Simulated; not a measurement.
Geometry relaxation, with input and output: WSi6 (part 1 of 3)

The run: geometry relaxation of WSi6 (slab, 7 atoms in the cell). Method and program: DFT PBEsol, scalar-relativistic, plane waves, PAW, spin-polarised.

The structure derives from an entry of the Crystallography Open Database. The input holds or restrains some coordinates. Forces given for the steps count only the free coordinates. It belongs to a series of runs on one base structure; here: W put at a top Si site. Figures and captions count atoms from 1; the log counts them from 0 in places.

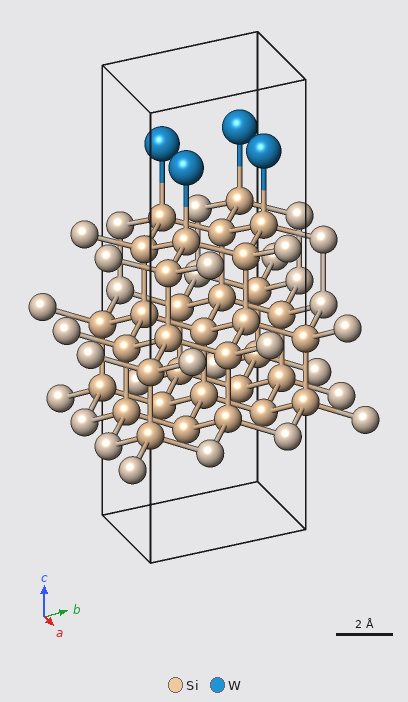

The structure as given in the input (ball-and-stick view of the 2 × 2 repeat of the cell, with the vacuum cut short, seen slightly off an axis; neighbours outside the cell are drawn fainter). An atom can appear more than once, as a periodic image. Near neighbours in the periodic cell (some may lie outside the picture): Si has 3 Si at 2.35 Å; Si has 4 Si at 2.32 to 2.41 Å; Si has 3 Si at 2.32 Å and 1 W at 2.74 Å; W has 1 Si at 2.74 Å.

### The input
```yaml
crystal:
  lattice:
    - [3.8417168286, 0.0, 0.0]
    - [-1.9208584143, 3.3270243677, 0.0]
    - [0.0, 0.0, 26.0576844747]
  atoms:
    - { symbol: Si, position: [0.3333333333, 0.6666666667, 0.3261993601] }
    - { symbol: Si, position: [0.0, 0.0, 0.3562936366] }
    - { symbol: Si, position: [0.0, 0.0, 0.4465764664] }
    - { symbol: Si, position: [0.6666666667, 0.3333333333, 0.4759187116] }
    - { symbol: Si, position: [0.6666666667, 0.3333333333, 0.568483302] }
    - { symbol: Si, position: [0.3333333333, 0.6666666667, 0.5943515567] }
    - { symbol: W, position: [0.3333333333, 0.6666666667, 0.6995028798], spin: 4.0 }
basis:
  ecutwfc: 420
kpoints:
  mp_grid: { grid: [9, 9, 1] }
hamiltonian:
  xc: pbesol
scf:
  occupations: { method: gaussian, width: 0.05 }
output:
  forces: true
  eigenvalues: true
  populations: true
  write_density: true
  write_potential: true
  elf: true
  volumetric_format: npy
magnetization:
  spin_polarized: true
relax:
  adjacent_minimum: "off"
  f_tol: 0.03
  max_steps: 70
  constraints: [{ sites: [0, 1, 2] }]
efield:
  axis: 3
  dipole_correction: true
  ramp_width: 0.04
```

Command:
```bash
dft run input.yaml --threads 2 --pin off --max-ram 5120MiB --backend cpu --events-out ev --progress --plain --runs-dir out
```

### The program's output
```
Engine: dft, x86_64-unknown-linux-gnu
Pseudopotentials: kind: paw
Pseudopotential: Si, paw, valence charge 4, recommended cutoff 420 eV (normal), Si.paw
Pseudopotential: W, paw, valence charge 14, recommended cutoff 420 eV (normal), W.paw
Functional definition: PBEsol
  exchange = pbesol_x
  correlation = pbesol_c
Crystal: 7 atoms, lattice volume = 333.056 Å³
Basis set: ecut = 420 eV, 6519 PW (Γ), exchange–correlation on 54×54×360 points (8 copies of the dense FFT grid, shifted against one another)
Bands: 28, of which v1, the nominal top of the filled ones, is band 19 counted from 1 (18 counted from 0)
Symmetry: 6 space group operations
k-points: 12 of 81 (time reversal used)
Non-local potential: Si, projectors of the file, l = 0: 2, l = 1: 2, l = 2: 2
Non-local potential: W, projectors of the file, l = 0: 3, l = 1: 2, l = 2: 2, l = 3: 1
PAW form: soft (Blöchl's): semilocal exchange-correlation on the pseudo side does not see the compensation charge
PAW frozen core: Si, regenerated for the run's functional, and the local potential with it (the file was generated under x = pbe(κ = 0.804, μ = 0.2195149727645171), c = pbe(β = 0.06672455060314922))
PAW frozen core: W, regenerated for the run's functional, and the local potential with it (the file was generated under x = pbe(κ = 0.804, μ = 0.2195149727645171), c = pbe(β = 0.06672455060314922))
PAW one-centre angular grid: Si, 110 points (default); XC on 64 Gauss nodes
PAW one-centre angular grid: W, 590 points (default); XC on 64 Gauss nodes
Initial density: superposition of atomic densities (neutral atoms: chi_scale 0, normalization atom)
Starting moments: Σ|m| = 4 μB on 1 of 7 sites
Initial wavefunctions: pseudopotential atomic-orbital guess
Functional: x = pbesol(κ = 0.804, μ = 0.12345679012345678), c = pbesol(β = 0.046)
SCF iter   1: F=—  HF=-13978.385850 eV  |F-HF|=—  |Δ(HF+E_count)|=         —  Δρ=1.81e-2 (↑1.81e-2 ↓1.46e-2)  dr2=2.70e1  dr2_m=1.08e-1  M=3.873 μB ∫|m|=3.943 μB  β_m=1.00  ethr=3.10e-3  p=-0.000 e·Å  D=-1.16e-6 V/Å  ΔV_dip=0.00 eV  dr2_dipole=1.49e1  V_vac-E_F(+/−)=6.07/6.07 eV  ⟨swp⟩=9.9  Hψ=4282  notcnv=0
Mixer restart at iter 1: flushing history
efield: sawtooth ramp at fractional position 0.9929 (placed from the atoms, in the widest stretch of the axis that holds none; the zero of the levels goes with the place), width 0.0400; the density the first Hamiltonian is built on has a dipole p = -0.000 e·Å; the dipole correction subtracts the counter field D = -1.16e-6 V/Å, which shifts the + side's vacuum level by +0.00 eV against the − side's; the planar-averaged density in the ramp window peaks in size at 1.1e-6 e/Å³
preconditioner: auto → Resta (q_TF=auto, 1.900 Å⁻¹)  ε∞=3.7  [insulator: Δε(μ)=0.066 eV  Ē_g=6.816 eV  σ=0.050 eV  W_gap=0.64  n_scr=20 (ndim 8)  ℏωp=11.1 eV  f_vac=0.457  D(μ)=1.94/eV (n_scr^D=8)  ε∞_Penn≈3.7  vacuum switching on, ρ_ref=3.4e-3 e/Å³]
spin=Collinear: Resta preconditioning applied to the charge; magnetization (m = ρ↑ − ρ↓) channel mixes plain (no charge-response kernel on spin).
SCF iter   2: F=—  HF=-13987.808110 eV  |F-HF|=—  |Δ(HF+E_count)|=    9.42e0  Δρ=2.87e-2 (↑2.62e-2 ↓2.87e-2)  dr2=5.77e2  dr2_m=5.08e-2  M=3.236 μB ∫|m|=3.321 μB  β_m=0.09  ethr=3.10e-3  p=0.615 e·Å  D=3.34e-1 V/Å  ΔV_dip=-8.70 eV  dr2_dipole=4.10e2  V_vac-E_F(+/−)=1.24/9.94 eV  ⟨swp⟩=7.0  Hψ=2089  notcnv=0  defer=93  recentre
preconditioner: auto → LDOS  [metal: Δε(μ)=0.016 eV  Ē_g=6.307 eV  σ=0.050 eV  W_gap=0.17  n_scr=20 (ndim 8)  ℏωp=11.1 eV  f_vac=0.456  D(μ)=6.36/eV (n_scr^D=14)]
spin=Collinear: LDOS preconditioning applied to the charge; magnetization (m = ρ↑ − ρ↓) channel mixes plain (no charge-response kernel on spin).
density mixer auto → msr1: a metal under ldos (density of states about μ 1.18 of a free-electron gas's, 20 screened modes)
SCF iter   3: F=—  HF=-13977.897780 eV  |F-HF|=—  |Δ(HF+E_count)|=    9.91e0  Δρ=1.46e-2 (↑1.46e-2 ↓1.28e-2)  dr2=8.46e0  dr2_m=7.35e-2  M=3.774 μB ∫|m|=3.888 μB  β_m=0.11  ethr=3.10e-3  p=0.043 e·Å  D=2.35e-2 V/Å  ΔV_dip=-0.61 eV  dr2_dipole=2.54e0  V_vac-E_F(+/−)=5.54/6.15 eV  ⟨swp⟩=4.9  Hψ=1941  notcnv=0  defer=54
SCF iter   4: F=—  HF=-13977.497971 eV  |F-HF|=—  |Δ(HF+E_count)|=   4.00e-1  Δρ=1.15e-2 (↑1.15e-2 ↓1.12e-2)  dr2=4.27e0  dr2_m=4.91e-2  M=3.669 μB ∫|m|=3.830 μB  β_m=0.10  ethr=3.10e-3  p=0.114 e·Å  D=6.20e-2 V/Å  ΔV_dip=-1.62 eV  dr2_dipole=8.17e-1  V_vac-E_F(+/−)=4.42/6.04 eV  ⟨swp⟩=2.5  Hψ=982  notcnv=0  defer=49
SCF iter   5: F=—  HF=-13977.345635 eV  |F-HF|=—  |Δ(HF+E_count)|=   1.52e-1  Δρ=1.03e-2 (↑1.03e-2 ↓8.97e-3)  dr2=3.72e0  dr2_m=3.61e-2  M=3.759 μB ∫|m|=3.910 μB  β_m=0.41  ethr=3.10e-3  p=0.110 e·Å  D=6.00e-2 V/Å  ΔV_dip=-1.56 eV  dr2_dipole=8.80e-1  V_vac-E_F(+/−)=4.03/5.60 eV  ⟨swp⟩=1.5  Hψ=886  notcnv=0  defer=63
SCF iter   6: F=—  HF=-13977.142827 eV  |F-HF|=—  |Δ(HF+E_count)|=   2.03e-1  Δρ=5.96e-3 (↑5.96e-3 ↓4.53e-3)  dr2=6.50e-1  dr2_m=2.00e-2  M=3.699 μB ∫|m|=3.980 μB  β_m=0.46  ethr=3.10e-3  p=0.131 e·Å  D=7.14e-2 V/Å  ΔV_dip=-1.86 eV  dr2_dipole=1.85e-2  V_vac-E_F(+/−)=3.06/4.93 eV  ⟨swp⟩=2.4  Hψ=930  notcnv=0  defer=65
SCF iter   7: F=—  HF=-13977.179454 eV  |F-HF|=—  |Δ(HF+E_count)|=         —  Δρ=6.03e-3 (↑6.03e-3 ↓3.73e-3)  dr2=2.71e-1  dr2_m=5.37e-2  M=3.216 μB ∫|m|=3.780 μB  β_m=0.46  ethr=1.71e-3  p=0.098 e·Å  D=5.30e-2 V/Å  ΔV_dip=-1.38 eV  dr2_dipole=2.18e-2  V_vac-E_F(+/−)=3.21/4.60 eV  ⟨swp⟩=1.7  Hψ=895  notcnv=0  defer=60
SCF iter   8: F=—  HF=-13977.128185 eV  |F-HF|=—  |Δ(HF+E_count)|=         —  Δρ=2.77e-3 (↑2.77e-3 ↓2.64e-3)  dr2=2.14e-1  dr2_m=1.52e-2  M=3.087 μB ∫|m|=4.082 μB  β_m=0.46  ethr=7.14e-4  p=0.084 e·Å  D=4.59e-2 V/Å  ΔV_dip=-1.20 eV  dr2_dipole=1.07e-1  V_vac-E_F(+/−)=3.28/4.47 eV  ⟨swp⟩=2.2  Hψ=791  notcnv=0  defer=65
SCF iter   9: F=—  HF=-13977.142421 eV  |F-HF|=—  |Δ(HF+E_count)|=   1.42e-2  Δρ=2.51e-3 (↑2.41e-3 ↓2.51e-3)  dr2=1.27e-1  dr2_m=1.40e-2  M=2.882 μB ∫|m|=4.244 μB  β_m=0.15  ethr=5.64e-4  p=0.071 e·Å  D=3.87e-2 V/Å  ΔV_dip=-1.01 eV  dr2_dipole=5.25e-2  V_vac-E_F(+/−)=3.44/4.45 eV  ⟨swp⟩=1.3  Hψ=707  notcnv=0  defer=63
SCF iter  10: F=—  HF=-13977.156509 eV  |F-HF|=—  |Δ(HF+E_count)|=   1.41e-2  Δρ=2.31e-3 (↑2.06e-3 ↓2.31e-3)  dr2=8.11e-2  dr2_m=1.16e-2  M=2.734 μB ∫|m|=4.356 μB  β_m=0.39  ethr=3.35e-4  p=0.065 e·Å  D=3.55e-2 V/Å  ΔV_dip=-0.92 eV  dr2_dipole=2.85e-2  V_vac-E_F(+/−)=3.59/4.52 eV  ⟨swp⟩=1.8  Hψ=725  notcnv=0  defer=63
SCF iter  11: F=—  HF=-13977.173995 eV  |F-HF|=—  |Δ(HF+E_count)|=   1.75e-2  Δρ=7.85e-4 (↑7.82e-4 ↓7.85e-4)  dr2=2.75e-2  dr2_m=1.09e-3  M=2.664 μB ∫|m|=4.461 μB  β_m=0.47  ethr=2.13e-4  p=0.048 e·Å  D=2.60e-2 V/Å  ΔV_dip=-0.68 eV  dr2_dipole=1.38e-2  V_vac-E_F(+/−)=3.95/4.63 eV  ⟨swp⟩=3.8  Hψ=1359  notcnv=0  defer=61
SCF iter  12: F=—  HF=-13977.175177 eV  |F-HF|=—  |Δ(HF+E_count)|=   1.18e-3  Δρ=3.15e-4 (↑3.15e-4 ↓2.78e-4)  dr2=6.80e-3  dr2_m=1.43e-4  M=2.666 μB ∫|m|=4.436 μB  β_m=0.54  ethr=7.23e-5  p=0.051 e·Å  D=2.75e-2 V/Å  ΔV_dip=-0.72 eV  dr2_dipole=4.12e-3  V_vac-E_F(+/−)=3.89/4.61 eV  ⟨swp⟩=1.8  Hψ=868  notcnv=0  defer=61
SCF iter  13: F=—  HF=-13977.175652 eV  |F-HF|=—  |Δ(HF+E_count)|=   4.75e-4  Δρ=1.33e-4 (↑1.33e-4 ↓1.25e-4)  dr2=3.01e-3  dr2_m=2.02e-5  M=2.664 μB ∫|m|=4.437 μB  β_m=0.50  ethr=1.79e-5  p=0.051 e·Å  D=2.76e-2 V/Å  ΔV_dip=-0.72 eV  dr2_dipole=1.68e-3  V_vac-E_F(+/−)=3.90/4.62 eV  ⟨swp⟩=1.0  Hψ=672  notcnv=0  defer=61
SCF iter  14: F=—  HF=-13977.175611 eV  |F-HF|=—  |Δ(HF+E_count)|=   4.09e-5  Δρ=7.47e-5 (↑7.47e-5 ↓7.20e-5)  dr2=7.73e-4  dr2_m=8.47e-6  M=2.662 μB ∫|m|=4.434 μB  β_m=0.52  ethr=7.91e-6  p=0.051 e·Å  D=2.77e-2 V/Å  ΔV_dip=-0.72 eV  dr2_dipole=5.23e-4  V_vac-E_F(+/−)=3.90/4.62 eV  ⟨swp⟩=1.1  Hψ=683  notcnv=0  defer=61
SCF iter  15: F=—  HF=-13977.175576 eV  |F-HF|=—  |Δ(HF+E_count)|=   3.50e-5  Δρ=7.13e-5 (↑7.13e-5 ↓6.66e-5)  dr2=2.97e-5  dr2_m=1.21e-5  M=2.659 μB ∫|m|=4.434 μB  β_m=0.49  ethr=2.03e-6  p=0.050 e·Å  D=2.72e-2 V/Å  ΔV_dip=-0.71 eV  dr2_dipole=3.88e-6  V_vac-E_F(+/−)=3.90/4.61 eV  ⟨swp⟩=2.5  Hψ=967  notcnv=0  defer=61
SCF iter  16: F=—  HF=-13977.175600 eV  |F-HF|=—  |Δ(HF+E_count)|=   2.42e-5  Δρ=3.45e-5 (↑3.14e-5 ↓3.45e-5)  dr2=2.96e-6  dr2_m=3.03e-6  M=2.659 μB ∫|m|=4.432 μB  β_m=0.50  ethr=7.82e-8  p=0.050 e·Å  D=2.74e-2 V/Å  ΔV_dip=-0.71 eV  dr2_dipole=8.41e-7  V_vac-E_F(+/−)=3.90/4.61 eV  ⟨swp⟩=2.0  Hψ=968  notcnv=0  defer=61
SCF iter  17: F=-13977.175606 eV  HF=-13977.175607 eV  |F-HF|=1.43e-6  |Δ(HF+E_count)|=   7.70e-6  Δρ=1.26e-5 (↑1.26e-5 ↓8.11e-6)  dr2=1.40e-6  dr2_m=2.97e-7  M=2.660 μB ∫|m|=4.431 μB  ethr=7.79e-9  p=0.050 e·Å  D=2.73e-2 V/Å  ΔV_dip=-0.71 eV  dr2_dipole=9.08e-7  V_vac-E_F(+/−)=3.90/4.61 eV  ⟨swp⟩=22.1  Hψ=6889  notcnv=0
SCF 1 converged in 17 iterations: F = -13977.175606 eV  dr2 = 1.40e-6
  greatest PAW one-centre occupation: 1.000 electrons in one spin orbital (limit 2), on the W atom at site 6 (counted from 0), in its partial waves of l = 0
relax step   1: F+E_penalty+E_count = -13977.17560604 eV  Δ(F+E_penalty+E_count) = +0.000e0 eV  max|allowed force component| = 1.940e0 eV/Å  Δτ_max = 0.0000 Å  (17 SCF iters, dr2 threshold 2.25e-5 eV, accepted)
Initial density: handed on by an earlier stage of this run
Starting moments: Σ|m| = 4 μB on 1 of 7 sites; this step starts from the density that it was given
Initial wavefunctions: those handed on with the density
iter 1 solved again at ethr=4.71e-4 eV; its pass at ethr=3.10e-3 eV (dr2=1.79e-1 eV) is discarded
SCF iter   1: F=—  HF=-13977.280111 eV  |F-HF|=—  |Δ(HF+E_count)|=         —  Δρ=1.25e-2 (↑1.25e-2 ↓1.07e-2)  dr2=1.57e-1  dr2_m=3.89e-1  M=2.482 μB ∫|m|=4.179 μB  β_m=1.00  ethr=4.71e-4  p=0.050 e·Å  D=2.73e-2 V/Å  ΔV_dip=-0.71 eV  dr2_dipole=3.49e-2  V_vac-E_F(+/−)=3.88/4.59 eV  ⟨swp⟩=1.4  Hψ=3062  notcnv=0  defer=46
efield: sawtooth ramp at fractional position 0.9929 (handed on by an earlier solve), width 0.0400; the density the first Hamiltonian is built on has a dipole p = 0.050 e·Å; the dipole correction subtracts the counter field D = 2.73e-2 V/Å, which shifts the + side's vacuum level by -0.71 eV against the − side's; the planar-averaged density in the ramp window peaks in size at 1.0e-6 e/Å³
preconditioner: auto → LDOS  [metal: Δε(μ)=0.036 eV  Ē_g=6.381 eV  σ=0.050 eV  W_gap=0.38  n_scr=20 (ndim 8)  ℏωp=11.1 eV  f_vac=0.475  D(μ)=3.07/eV (n_scr^D=10)]
spin=Collinear: LDOS preconditioning applied to the charge; magnetization (m = ρ↑ − ρ↓) channel mixes plain (no charge-response kernel on spin).
SCF iter   2: F=—  HF=-13977.497856 eV  |F-HF|=—  |Δ(HF+E_count)|=   2.18e-1  Δρ=2.72e-3 (↑2.72e-3 ↓1.75e-3)  dr2=5.36e-2  dr2_m=6.43e-3  M=2.348 μB ∫|m|=4.045 μB  β_m=0.32  ethr=4.13e-4  p=0.057 e·Å  D=3.11e-2 V/Å  ΔV_dip=-0.81 eV  dr2_dipole=1.50e-2  V_vac-E_F(+/−)=3.82/4.63 eV  ⟨swp⟩=2.8  Hψ=1344  notcnv=0  defer=56
density mixer auto → msr1: a metal under ldos (density of states about μ 1.02 of a free-electron gas's, 20 screened modes)
SCF iter   3: F=—  HF=-13977.490590 eV  |F-HF|=—  |Δ(HF+E_count)|=   7.27e-3  Δρ=1.38e-3 (↑1.38e-3 ↓1.38e-3)  dr2=1.64e-2  dr2_m=2.61e-3  M=2.329 μB ∫|m|=4.022 μB  β_m=0.57  ethr=1.41e-4  p=0.060 e·Å  D=3.24e-2 V/Å  ΔV_dip=-0.84 eV  dr2_dipole=5.22e-3  V_vac-E_F(+/−)=3.81/4.65 eV  ⟨swp⟩=2.0  Hψ=824  notcnv=0  defer=60
SCF iter   4: F=—  HF=-13977.489368 eV  |F-HF|=—  |Δ(HF+E_count)|=   1.22e-3  Δρ=2.78e-4 (↑2.78e-4 ↓2.08e-4)  dr2=2.96e-4  dr2_m=1.16e-4  M=2.332 μB ∫|m|=4.019 μB  β_m=0.69  ethr=4.31e-5  p=0.060 e·Å  D=3.25e-2 V/Å  ΔV_dip=-0.85 eV  dr2_dipole=3.92e-5  V_vac-E_F(+/−)=3.83/4.67 eV  ⟨swp⟩=2.2  Hψ=967  notcnv=0  defer=60
SCF iter   5: F=—  HF=-13977.489852 eV  |F-HF|=—  |Δ(HF+E_count)|=   4.84e-4  Δρ=1.15e-4 (↑1.08e-4 ↓1.15e-4)  dr2=1.49e-4  dr2_m=3.11e-5  M=2.322 μB ∫|m|=4.005 μB  β_m=0.84  ethr=7.78e-7  p=0.060 e·Å  D=3.24e-2 V/Å  ΔV_dip=-0.84 eV  dr2_dipole=5.76e-5  V_vac-E_F(+/−)=3.84/4.68 eV  ⟨swp⟩=2.1  Hψ=1126  notcnv=0  defer=60
iter 6 did not close the SCF: its close was put off for a magnetic moment that had not settled (scf_convergence_deferred on its scf_iter line)
SCF iter   6: F=-13977.489881 eV  HF=-13977.489916 eV  |F-HF|=3.46e-5  |Δ(HF+E_count)|=   6.42e-5  Δρ=5.63e-5 (↑5.16e-5 ↓5.63e-5)  dr2=4.74e-5  dr2_m=6.88e-6  M=2.318 μB ∫|m|=4.000 μB  β_m=0.92  ethr=2.63e-7  p=0.059 e·Å  D=3.22e-2 V/Å  ΔV_dip=-0.84 eV  dr2_dipole=1.38e-5  V_vac-E_F(+/−)=3.85/4.69 eV  ⟨swp⟩=18.7  Hψ=6721  notcnv=0
SCF iter   7: F=-13977.489859 eV  HF=-13977.489948 eV  |F-HF|=8.87e-5  |Δ(HF+E_count)|=   3.16e-5  Δρ=2.31e-5 (↑2.31e-5 ↓2.24e-5)  dr2=6.10e-5  dr2_m=1.86e-7  M=2.311 μB ∫|m|=3.991 μB  ethr=1.25e-7  p=0.059 e·Å  D=3.22e-2 V/Å  ΔV_dip=-0.84 eV  dr2_dipole=3.08e-5  V_vac-E_F(+/−)=3.85/4.69 eV  ⟨swp⟩=12.7  Hψ=6112  notcnv=0
SCF 2 converged in 7 iterations: F = -13977.489859 eV  dr2 = 6.10e-5
relax step   2: F+E_penalty+E_count = -13977.48985895 eV  Δ(F+E_penalty+E_count) = -3.143e-1 eV  max|allowed force component| = 9.992e-1 eV/Å  Δτ_max = 0.1940 Å  (7 SCF iters, dr2 threshold 1.00e-4 eV, accepted)
iter 1 solved again at ethr=5.93e-4 eV; its pass at ethr=3.10e-3 eV (dr2=2.26e-1 eV) is discarded
```

Timing: the PBEsol relaxation behind this (7 atoms in its input) took 2.5 min of wall time on 2 threads of Intel Xeon at 2.5 GHz (Skylake/Cascade Lake), with a peak memory of 0.69 GiB. The host was shared, so the time is rough. The program was a development build.
